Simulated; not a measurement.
**Geometry relaxation, with input and output: KSbO3 (part 1 of 3)**

KSbO3 (R-3, 10 atoms in the cell), computed with DFT PBE, scalar-relativistic, plane waves, PAW, no spin polarisation.

The structure derives from an entry of the Crystallography Open Database. It belongs to a series of runs on one base structure; here: structure reported for this formula (R-3, No. 148). Figures and captions count atoms from 1; the log counts them from 0 in places.

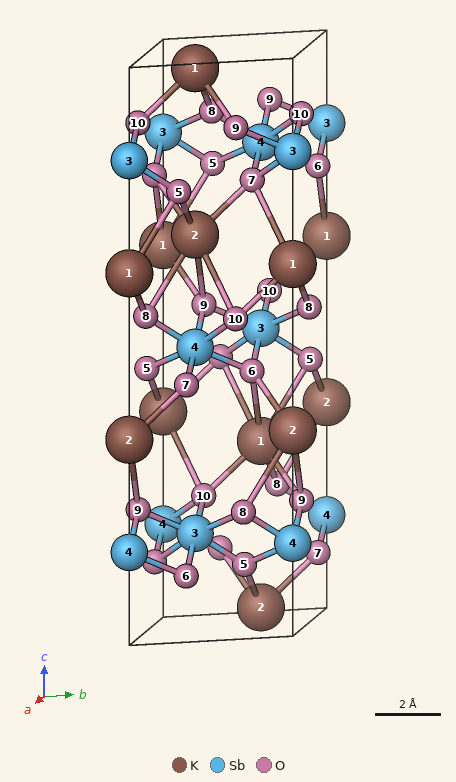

Figure 1. The structure as given in the input (ball-and-stick view of the cell 3 times as large as that of the calculation, set on its symmetry axes, seen slightly off an axis; atoms are numbered from 1 in the order of the input). An atom can appear more than once, as a periodic image.

### Input
```yaml
crystal:
  lattice:
    - [2.6804945425, 1.5475842457, 6.0704618771]
    - [-2.6804945425, 1.5475842457, 6.0704618771]
    - [0.0, -3.0951684913, 6.0704618771]
  atoms:
    - { symbol: K, position: [0.644, 0.644, 0.644] }
    - { symbol: K, position: [0.356, 0.356, 0.356] }
    - { symbol: Sb, position: [0.839, 0.839, 0.839] }
    - { symbol: Sb, position: [0.161, 0.161, 0.161] }
    - { symbol: O, position: [0.77, 0.09, 0.48] }
    - { symbol: O, position: [0.09, 0.48, 0.77] }
    - { symbol: O, position: [0.48, 0.77, 0.09] }
    - { symbol: O, position: [0.23, 0.91, 0.52] }
    - { symbol: O, position: [0.91, 0.52, 0.23] }
    - { symbol: O, position: [0.52, 0.23, 0.91] }
basis:
  ecutwfc: 420
kpoints:
  mp_grid: { grid: [6, 6, 6] }
hamiltonian:
  xc: pbe
scf:
  occupations: { method: gaussian, width: 0.1 }
  lower_state_search: "off"
output:
  forces: true
  stress: true
  eigenvalues: true
relax:
  adjacent_minimum: "off"
  f_tol: 0.04
  max_steps: 70
  cell: { stress_tol: 0.4 }
```

Hardware: 1 thread of AMD EPYC (Zen 3), 189 GiB of memory available, shared host.

Run as:
```bash
dft run input.yaml --threads 1 --pin off --max-ram 2560MiB --backend cpu --events-out ev --progress --plain --runs-dir out
```

### The program's output
```
Engine: dft, x86_64-unknown-linux-gnu
Pseudopotentials: kind: paw
Pseudopotential: K, paw, valence charge 9, recommended cutoff 420 eV (normal), K.paw
Pseudopotential: Sb, paw, valence charge 15, recommended cutoff 420 eV (normal), Sb.paw
Pseudopotential: O, paw, valence charge 6, recommended cutoff 420 eV (normal), O.paw
Functional definition: PBE
  parameter kappa = 0.804
  parameter beta = 0.06672455060314922
  exchange = pbe_x(kappa = kappa, mu = beta*pi^2/3)
  correlation = pbe_c(beta = beta)
Crystal: 10 atoms, lattice volume = 151.092 Å³
Basis set: ecut = 420 eV, 2979 PW (Γ), exchange–correlation on 96×96×96 points (8 copies of the dense FFT grid, shifted against one another)
Bands: 52, of which v1, the nominal top of the filled ones, is band 42 counted from 1 (41 counted from 0)
Symmetry: 6 space group operations
Space group: R-3 (ITA 148), of the structure as read, at distance tolerance 5.3e-5 Å
k-points: 40 of 216
Non-local potential: K, projectors of the file, l = 0: 3, l = 1: 2, l = 2: 2
Non-local potential: Sb, projectors of the file, l = 0: 2, l = 1: 2, l = 2: 2, l = 3: 2
Non-local potential: O, projectors of the file, l = 0: 2, l = 1: 2, l = 2: 1
PAW form: soft (Blöchl's): semilocal exchange-correlation on the pseudo side does not see the compensation charge
PAW one-centre angular grid: K, 110 points (default); XC on 64 Gauss nodes
PAW one-centre angular grid: Sb, 590 points (default); XC on 64 Gauss nodes
PAW one-centre angular grid: O, 110 points (default); XC on 64 Gauss nodes
Initial density: superposition of atomic densities (neutral atoms: chi_scale 0, normalization atom), corrected by the library's trained network
Initial wavefunctions: pseudopotential atomic-orbital guess
Functional: x = pbe(κ = 0.804, μ = 0.2195149727645171), c = pbe(β = 0.06672455060314922)
SCF iter   1: F=—  HF=-19447.828506 eV  |F-HF|=—  |Δ(HF+E_count)|=         —  Δρ=1.65e-3  dr2=1.66e-3  ethr=1.77e-3  ⟨swp⟩=7.1  Hψ=9385  notcnv=0  defer=39
preconditioner: auto → Resta (q_TF=auto, 2.474 Å⁻¹)  ε∞=2.9  [insulator: Δε(μ)=2.165 eV  Ē_g=20.261 eV  σ=0.100 eV  W_gap=1.00  n_scr=34 (ndim 8)  ℏωp=27.7 eV  f_vac=0.130  D(μ)=0.00/eV (n_scr^D=0)  ε∞_Penn≈2.9]
SCF iter   2: F=—  HF=-19447.828605 eV  |F-HF|=—  |Δ(HF+E_count)|=   9.86e-5  Δρ=8.37e-4  dr2=3.84e-4  ethr=1.98e-6  ⟨swp⟩=2.0  Hψ=4080  notcnv=0  defer=46
SCF iter   3: F=—  HF=-19447.829302 eV  |F-HF|=—  |Δ(HF+E_count)|=   6.97e-4  Δρ=3.27e-4  dr2=9.25e-5  ethr=4.57e-7  ⟨swp⟩=2.0  Hψ=3306  notcnv=0  defer=46
SCF iter   4: F=—  HF=-19447.829636 eV  |F-HF|=—  |Δ(HF+E_count)|=   3.35e-4  Δρ=6.75e-5  dr2=9.92e-6  ethr=1.10e-7  ⟨swp⟩=2.0  Hψ=2972  notcnv=0  defer=46
SCF iter   5: F=—  HF=-19447.829656 eV  |F-HF|=—  |Δ(HF+E_count)|=   1.93e-5  Δρ=2.84e-5  dr2=1.24e-6  ethr=1.18e-8  ⟨swp⟩=2.0  Hψ=3618  notcnv=0  defer=46
SCF iter   6: F=—  HF=-19447.829656 eV  |F-HF|=—  |Δ(HF+E_count)|=   4.03e-7  Δρ=1.22e-5  dr2=1.99e-7  ethr=1.48e-9  ⟨swp⟩=2.0  Hψ=3620  notcnv=0  defer=46
SCF iter   7: F=-19447.829656 eV  HF=-19447.829656 eV  |F-HF|=1.43e-8  |Δ(HF+E_count)|=   2.25e-7  Δρ=2.94e-6  dr2=1.13e-8  ethr=1.19e-10  ⟨swp⟩=12.2  Hψ=9726  notcnv=0
SCF 1 converged in 7 iterations: F = -19447.829656 eV  dr2 = 1.13e-8
  greatest PAW one-centre occupation: 0.997 electrons in one spin orbital (limit 2), on the Sb atom at site 3 (counted from 0), in its partial waves of l = 2
relax step   1: F+E_penalty+E_count = -19447.82965619 eV  Δ(F+E_penalty+E_count) = +0.000e0 eV  max|allowed force component| = 1.930e0 eV/Å  Δτ_max = 0.0000 Å  P = +7.572 GPa  Ω = 151.092 Å³  (7 SCF iters, dr2 threshold 1.00e-7 eV, accepted)
Crystal: 10 atoms, lattice volume = 158.672 Å³
Basis set: ecut = 420 eV, 3081 PW (Γ), exchange–correlation on 96×96×96 points (8 copies of the dense FFT grid, shifted against one another)
Initial density: handed on by an earlier stage of this run
Initial wavefunctions: those handed on with the density
iter 1 solved again at ethr=4.23e-4 eV; its pass at ethr=3.10e-3 eV (dr2=3.56e-1 eV) is discarded
SCF iter   1: F=—  HF=-19449.705939 eV  |F-HF|=—  |Δ(HF+E_count)|=         —  Δρ=2.86e-2  dr2=3.60e-1  ethr=4.23e-4  ⟨swp⟩=2.7  Hψ=10488  notcnv=0
preconditioner: auto → Resta (q_TF=auto, 2.454 Å⁻¹)  ε∞=2.8  [insulator: Δε(μ)=2.579 eV  Ē_g=20.329 eV  σ=0.100 eV  W_gap=1.00  n_scr=34 (ndim 8)  ℏωp=27.0 eV  f_vac=0.145  D(μ)=0.00/eV (n_scr^D=0)  ε∞_Penn≈2.8]
SCF iter   2: F=—  HF=-19449.672654 eV  |F-HF|=—  |Δ(HF+E_count)|=   3.33e-2  Δρ=1.39e-2  dr2=9.21e-2  ethr=4.23e-4  ⟨swp⟩=2.9  Hψ=3914  notcnv=0
SCF iter   3: F=—  HF=-19449.673511 eV  |F-HF|=—  |Δ(HF+E_count)|=   8.57e-4  Δρ=2.52e-3  dr2=8.27e-3  ethr=1.10e-4  ⟨swp⟩=2.8  Hψ=3873  notcnv=0
SCF iter   4: F=—  HF=-19449.672263 eV  |F-HF|=—  |Δ(HF+E_count)|=   1.25e-3  Δρ=8.34e-4  dr2=1.02e-3  ethr=9.84e-6  ⟨swp⟩=2.6  Hψ=3188  notcnv=0
SCF iter   5: F=—  HF=-19449.672277 eV  |F-HF|=—  |Δ(HF+E_count)|=   1.37e-5  Δρ=2.17e-4  dr2=1.05e-4  ethr=1.21e-6  ⟨swp⟩=2.0  Hψ=2731  notcnv=0
SCF iter   6: F=—  HF=-19449.672421 eV  |F-HF|=—  |Δ(HF+E_count)|=   1.44e-4  Δρ=5.54e-5  dr2=6.98e-6  ethr=1.26e-7  ⟨swp⟩=2.1  Hψ=3580  notcnv=0
SCF iter   7: F=-19449.672430 eV  HF=-19449.672428 eV  |F-HF|=1.02e-6  |Δ(HF+E_count)|=   7.25e-6  Δρ=1.23e-5  dr2=4.13e-7  ethr=1.19e-9  ⟨swp⟩=9.8  Hψ=10074  notcnv=0
SCF 2 converged in 7 iterations: F = -19449.672430 eV  dr2 = 4.13e-7
relax step   2: F+E_penalty+E_count = -19449.67242951 eV  Δ(F+E_penalty+E_count) = -1.843e0 eV  max|allowed force component| = 1.034e0 eV/Å  Δτ_max = 0.1949 Å  P = -0.065 GPa  Ω = 158.672 Å³  energy of the carried Pulay correction = -2.348e-2 eV  (7 SCF iters, dr2 threshold 1.00e-6 eV, accepted)
Crystal: 10 atoms, lattice volume = 163.649 Å³
Basis set: ecut = 420 eV, 3207 PW (Γ), exchange–correlation on 96×96×96 points (8 copies of the dense FFT grid, shifted against one another)
iter 1 solved again at ethr=7.21e-4 eV; its pass at ethr=3.10e-3 eV (dr2=6.06e-1 eV) is discarded
SCF iter   1: F=—  HF=-19450.173841 eV  |F-HF|=—  |Δ(HF+E_count)|=         —  Δρ=2.61e-2  dr2=6.07e-1  ethr=7.21e-4  ⟨swp⟩=2.6  Hψ=10213  notcnv=0
preconditioner: auto → Resta (q_TF=auto, 2.441 Å⁻¹)  ε∞=2.7  [insulator: Δε(μ)=2.784 eV  Ē_g=20.558 eV  σ=0.100 eV  W_gap=1.00  n_scr=34 (ndim 8)  ℏωp=26.6 eV  f_vac=0.155  D(μ)=0.00/eV (n_scr^D=0)  ε∞_Penn≈2.7]
SCF iter   2: F=—  HF=-19450.035583 eV  |F-HF|=—  |Δ(HF+E_count)|=   1.38e-1  Δρ=1.18e-2  dr2=1.07e-1  ethr=7.21e-4  ⟨swp⟩=2.5  Hψ=3459  notcnv=0
SCF iter   3: F=—  HF=-19450.022355 eV  |F-HF|=—  |Δ(HF+E_count)|=   1.32e-2  Δρ=3.57e-3  dr2=1.42e-2  ethr=1.27e-4  ⟨swp⟩=2.0  Hψ=3295  notcnv=0
SCF iter   4: F=—  HF=-19450.020334 eV  |F-HF|=—  |Δ(HF+E_count)|=   2.02e-3  Δρ=9.46e-4  dr2=1.36e-3  ethr=1.69e-5  ⟨swp⟩=2.0  Hψ=2770  notcnv=0
SCF iter   5: F=—  HF=-19450.020398 eV  |F-HF|=—  |Δ(HF+E_count)|=   6.37e-5  Δρ=2.33e-4  dr2=7.83e-5  ethr=1.62e-6  ⟨swp⟩=2.4  Hψ=3128  notcnv=0
SCF iter   6: F=—  HF=-19450.020569 eV  |F-HF|=—  |Δ(HF+E_count)|=   1.71e-4  Δρ=3.89e-5  dr2=3.22e-6  ethr=9.32e-8  ⟨swp⟩=2.0  Hψ=2994  notcnv=0
SCF iter   7: F=-19450.020574 eV  HF=-19450.020573 eV  |F-HF|=3.10e-7  |Δ(HF+E_count)|=   4.47e-6  Δρ=9.28e-6  dr2=1.82e-7  ethr=1.19e-9  ⟨swp⟩=11.2  Hψ=10294  notcnv=0
SCF 3 converged in 7 iterations: F = -19450.020574 eV  dr2 = 1.82e-7
relax step   3: F+E_penalty+E_count = -19450.02057364 eV  Δ(F+E_penalty+E_count) = -3.481e-1 eV  max|allowed force component| = 8.079e-1 eV/Å  Δτ_max = 0.1900 Å  P = +1.975 GPa  Ω = 163.649 Å³  energy of the carried Pulay correction = -3.829e-2 eV  (7 SCF iters, dr2 threshold 1.00e-6 eV, accepted)
Crystal: 10 atoms, lattice volume = 156.255 Å³
Basis set: ecut = 420 eV, 3027 PW (Γ), exchange–correlation on 96×96×96 points (8 copies of the dense FFT grid, shifted against one another)
iter 1 solved again at ethr=1.75e-4 eV; its pass at ethr=3.10e-3 eV (dr2=1.47e-1 eV) is discarded
SCF iter   1: F=—  HF=-19450.160072 eV  |F-HF|=—  |Δ(HF+E_count)|=         —  Δρ=1.33e-2  dr2=1.48e-1  ethr=1.75e-4  ⟨swp⟩=2.6  Hψ=10333  notcnv=0
preconditioner: auto → Resta (q_TF=auto, 2.460 Å⁻¹)  ε∞=2.8  [insulator: Δε(μ)=2.793 eV  Ē_g=20.502 eV  σ=0.100 eV  W_gap=1.00  n_scr=34 (ndim 8)  ℏωp=27.2 eV  f_vac=0.128  D(μ)=0.00/eV (n_scr^D=0)  ε∞_Penn≈2.8]
SCF iter   2: F=—  HF=-19450.128882 eV  |F-HF|=—  |Δ(HF+E_count)|=   3.12e-2  Δρ=5.73e-3  dr2=2.94e-2  ethr=1.75e-4  ⟨swp⟩=2.1  Hψ=3173  notcnv=0
SCF iter   3: F=—  HF=-19450.124814 eV  |F-HF|=—  |Δ(HF+E_count)|=   4.07e-3  Δρ=2.10e-3  dr2=4.06e-3  ethr=3.50e-5  ⟨swp⟩=2.2  Hψ=2958  notcnv=0  defer=1
SCF iter   4: F=—  HF=-19450.124110 eV  |F-HF|=—  |Δ(HF+E_count)|=   7.05e-4  Δρ=3.95e-4  dr2=2.88e-4  ethr=4.84e-6  ⟨swp⟩=2.0  Hψ=2787  notcnv=0  defer=1
SCF iter   5: F=—  HF=-19450.124243 eV  |F-HF|=—  |Δ(HF+E_count)|=   1.33e-4  Δρ=1.04e-4  dr2=2.03e-5  ethr=3.43e-7  ⟨swp⟩=2.5  Hψ=3178  notcnv=0  defer=1
SCF iter   6: F=-19450.124264 eV  HF=-19450.124262 eV  |F-HF|=1.70e-6  |Δ(HF+E_count)|=   1.93e-5  Δρ=1.91e-5  dr2=7.03e-7  ethr=1.19e-9  ⟨swp⟩=10.2  Hψ=11936  notcnv=0
SCF 4 converged in 6 iterations: F = -19450.124264 eV  dr2 = 7.03e-7
relax step   4: F+E_penalty+E_count = -19450.12426385 eV  Δ(F+E_penalty+E_count) = -1.037e-1 eV  max|allowed force component| = 2.396e-1 eV/Å  Δτ_max = 0.1024 Å  P = +2.041 GPa  Ω = 156.255 Å³  energy of the carried Pulay correction = -1.612e-2 eV  (6 SCF iters, dr2 threshold 1.00e-6 eV, accepted)
Crystal: 10 atoms, lattice volume = 160.598 Å³
Basis set: ecut = 420 eV, 3165 PW (Γ), exchange–correlation on 96×96×96 points (8 copies of the dense FFT grid, shifted against one another)
iter 1 solved again at ethr=1.71e-5 eV; its pass at ethr=3.10e-3 eV (dr2=1.43e-2 eV) is discarded
SCF iter   1: F=—  HF=-19450.166560 eV  |F-HF|=—  |Δ(HF+E_count)|=         —  Δρ=4.33e-3  dr2=1.45e-2  ethr=1.71e-5  ⟨swp⟩=2.5  Hψ=10596  notcnv=0  defer=1
preconditioner: auto → Resta (q_TF=auto, 2.449 Å⁻¹)  ε∞=2.7  [insulator: Δε(μ)=2.661 eV  Ē_g=20.410 eV  σ=0.100 eV  W_gap=1.00  n_scr=34 (ndim 8)  ℏωp=26.9 eV  f_vac=0.143  D(μ)=0.00/eV (n_scr^D=0)  ε∞_Penn≈2.7]
SCF iter   2: F=—  HF=-19450.164094 eV  |F-HF|=—  |Δ(HF+E_count)|=   2.47e-3  Δρ=2.14e-3  dr2=3.92e-3  ethr=1.71e-5  ⟨swp⟩=1.4  Hψ=2528  notcnv=0
SCF iter   3: F=—  HF=-19450.163576 eV  |F-HF|=—  |Δ(HF+E_count)|=   5.19e-4  Δρ=5.52e-4  dr2=4.44e-4  ethr=4.67e-6  ⟨swp⟩=3.0  Hψ=3756  notcnv=0
SCF iter   4: F=—  HF=-19450.163620 eV  |F-HF|=—  |Δ(HF+E_count)|=   4.38e-5  Δρ=1.73e-4  dr2=4.69e-5  ethr=5.29e-7  ⟨swp⟩=2.1  Hψ=3138  notcnv=0
SCF iter   5: F=—  HF=-19450.163635 eV  |F-HF|=—  |Δ(HF+E_count)|=   1.54e-5  Δρ=3.74e-5  dr2=3.89e-6  ethr=5.59e-8  ⟨swp⟩=2.0  Hψ=2647  notcnv=0
SCF iter   6: F=-19450.163639 eV  HF=-19450.163638 eV  |F-HF|=3.74e-7  |Δ(HF+E_count)|=   3.29e-6  Δρ=8.94e-6  dr2=1.78e-7  ethr=1.19e-9  ⟨swp⟩=10.1  Hψ=10205  notcnv=0
SCF 5 converged in 6 iterations: F = -19450.163639 eV  dr2 = 1.78e-7
relax step   5: F+E_penalty+E_count = -19450.16363857 eV  Δ(F+E_penalty+E_count) = -3.937e-2 eV  max|allowed force component| = 1.379e-1 eV/Å  Δτ_max = 0.0308 Å  P = -0.323 GPa  Ω = 160.598 Å³  energy of the carried Pulay correction = -2.927e-2 eV  (6 SCF iters, dr2 threshold 1.00e-6 eV, accepted)
Crystal: 10 atoms, lattice volume = 160.131 Å³
Basis set: ecut = 420 eV, 3141 PW (Γ), exchange–correlation on 96×96×96 points (8 copies of the dense FFT grid, shifted against one another)
iter 1 solved again at ethr=1.44e-5 eV; its pass at ethr=3.10e-3 eV (dr2=1.21e-2 eV) is discarded
```

The PBE cell relaxation behind this (10 atoms in its input) took 6.6 min on one thread of AMD EPYC (Zen 3). The machine was shared, and the program was a development build.
